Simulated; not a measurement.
# Formation energy of Ru_Si in SiO₂

Ru on a Si site (Ru_Si) in SiO₂ (P3₁21), in a supercell of 72 atoms. The energies are r²SCAN results of an electronic-structure code. Formation energies are given with chemical potentials of the pure elements. For Si that is the Si-rich limit. Other conditions shift all charge states alike, by an amount that depends on the compounds of Ru too. The solid line is the lowest formation energy, dotted lines continue each charge state, and the slope is the charge.

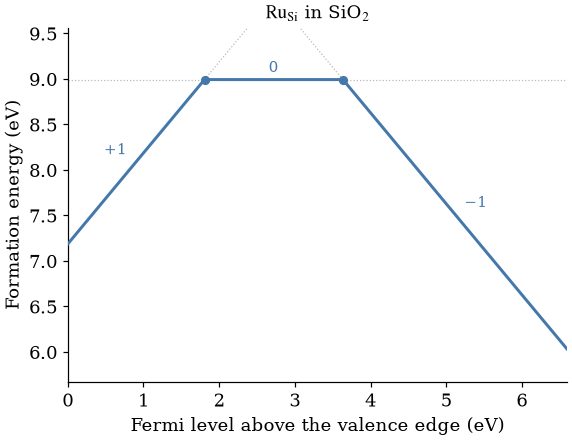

From the valence edge to the conduction edge the lowest charge state goes +1 → 0 → −1. The transition levels are ε(+1/0) = 1.81 eV and ε(0/−1) = 3.64 eV above the valence edge.

| charge state | formation energy at the valence edge (eV) | at the conduction edge (eV) |
| --- | --- | --- |
| +1 | 7.19 | 13.79 |
| 0 | 8.99 | 8.99 |
| −1 | 12.63 | 6.03 |

Charge states from +1 to −1 were run. The corrections for finite cell size reach 0.62 eV. The gap is 6.60 eV in r²SCAN, as a rule still less than the measured one. Ru is taken from the pure element. If one of its compounds is more stable under these conditions, the defect costs more, by the same amount in every charge state.

Values given without a source come from calculations.

Wall times in the study that this comes from, which may hold more runs than are used here, all on 4 threads of Arm Neoverse V1, shared host:

| run | level | formula | atoms | charge | k-mesh | cutoff | runs | wall time |
| --- | --- | --- | --- | --- | --- | --- | --- | --- |
| relaxation of atoms | r2SCAN, spin-polarised | Si23RuO48 | 72 | -1 | 1×1×1 | 500 eV | 3 | 5.3 to 12 min each |
| relaxation of atoms | r2SCAN | Si23RuO48 | 72 | 0 | 1×1×1 | 500 eV | 1 | 3.6 min |
| relaxation of atoms | r2SCAN, spin-polarised | Si23RuO48 | 72 | 0 | 1×1×1 | 500 eV | 2 | 6.8 to 14 min each |
| relaxation of atoms | r2SCAN, spin-polarised | Si23RuO48 | 72 | +1 | 1×1×1 | 500 eV | 2 | 6.8 to 11 min each |
| relaxation of atoms and bands | r2SCAN | SiO2 | 9 | 0 | 2×2×2 | 500 eV | 1 | 76 s |
| SCF and fields at the nuclei, from a saved state | r2SCAN, spin-polarised | Si23RuO48 | 72 | -1 | 2×2×2 | 500 eV | 3 | 4.1 to 4.3 min each |
| SCF, from a saved state | r2SCAN | Si23RuO48 | 72 | 0 | 2×2×2 | 500 eV | 6 | 1.9 to 2.1 min each |
| SCF and fields at the nuclei, from a saved state | r2SCAN, spin-polarised | Si23RuO48 | 72 | 0 | 2×2×2 | 500 eV | 2 | 4.3 to 5 min each |
| SCF and fields at the nuclei, from a saved state | r2SCAN, spin-polarised | Si23RuO48 | 72 | +1 | 2×2×2 | 500 eV | 2 | 4 to 4.8 min each |
| SCF and bands | r2SCAN | SiO2 | 9 | 0 | 4×4×4 | 500 eV | 1 | 45 s |
| place-levels (post-processing) | r2SCAN | Si23RuO48 | 72 | 0 | – | – | 1 | 0.89 s |

Each time is that of one step. Some steps read the files of earlier runs, which need not all be listed here.
